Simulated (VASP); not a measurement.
# La₂O₃: electron bands, by element

La₂O₃ in the trigonal space group P3̄m1, a = 3.919 Å and c = 6.099 Å. Calculated in VASP with the PBE functional (8 × 8 × 5 k-points). The size of the dots shows how much of each state lies on each element, as shares of the weight projected on atoms.

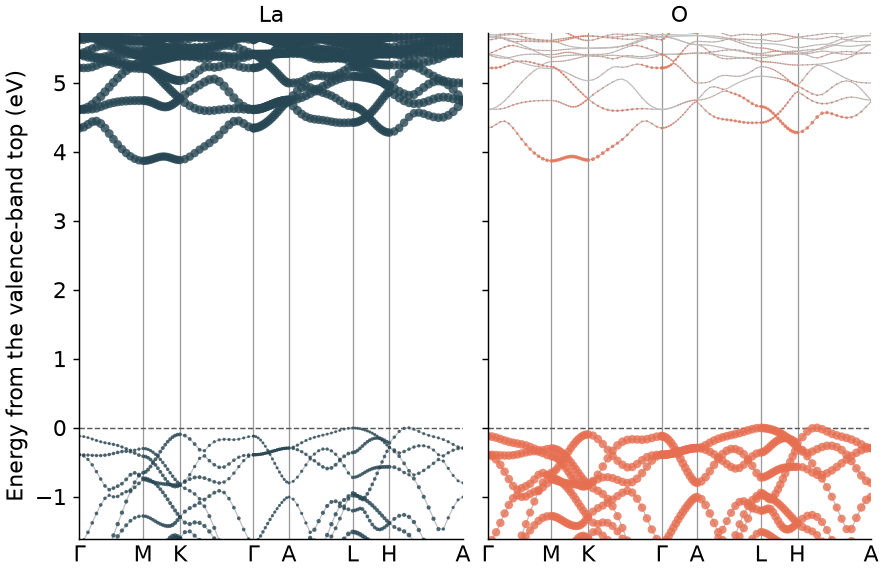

At the valence-band top, between H and A (about 27 % of the way from H), 88 % of the weight lies on O and 12 % on La. At the conduction-band bottom, at M, 84 % of the weight lies on La and 16 % on O. On the lines shown, the highest filled state is between H and A (about 27 % of the way from H), the lowest empty one at M. That makes an indirect gap of 3.87 eV. Vertical transitions start at 3.98 eV, at K. Another maximum, at L, lies only 2 meV lower. Another minimum, at K, lies only 11 meV higher. Gaps from PBE tend to fall short of measured ones, often by a third or more.

Run time: 1.8 min on 4 MPI ranks of AMD EPYC 7R43 (Zen 3), shared host (VASP, SCF and bands, PBE+D3(BJ), La2O3, 5 atoms, k-mesh 8×8×5, cutoff 520 eV).
